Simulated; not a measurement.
# Neighbours in BaSnF₆, shell by shell

BaSnF₆, trigonal, space group R3̄ (No. 148), with a = 7.421 Å and c = 7.358 Å. Cell and atoms were relaxed with PBEsol.

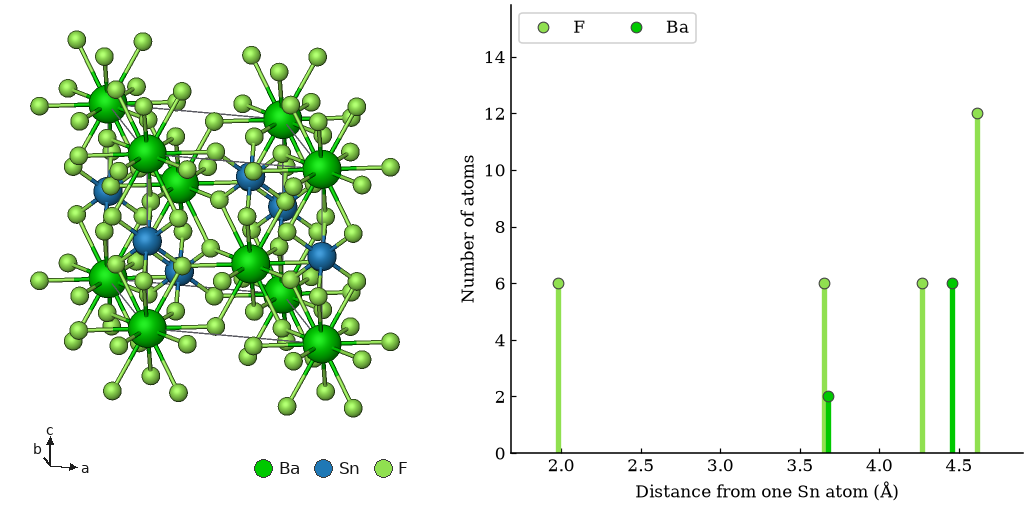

Counting outward from one Sn, the atoms come in shells: 6 F at 1.98 Å, 6 F at 3.65 Å, 2 Ba at 3.68 Å and 6 F at 4.26 Å. These are the distances at which a pair distribution function of the crystal peaks.

| distance (Å) | element | atoms |
| --- | --- | --- |
| 1.982 | F | 6 |
| 3.650 | F | 6 |
| 3.679 | Ba | 2 |
| 4.265 | F | 6 |
| 4.457 | Ba | 6 |
| 4.615 | F | 12 |

The run says nothing on whether this crystal structure is the stable one.

Measured cost: 22 s on 4 threads of Arm Neoverse V2, shared host (cell relaxation, PBEsol, BaSnF6, 8 atoms, k-mesh 6×6×6, cutoff 420 eV).
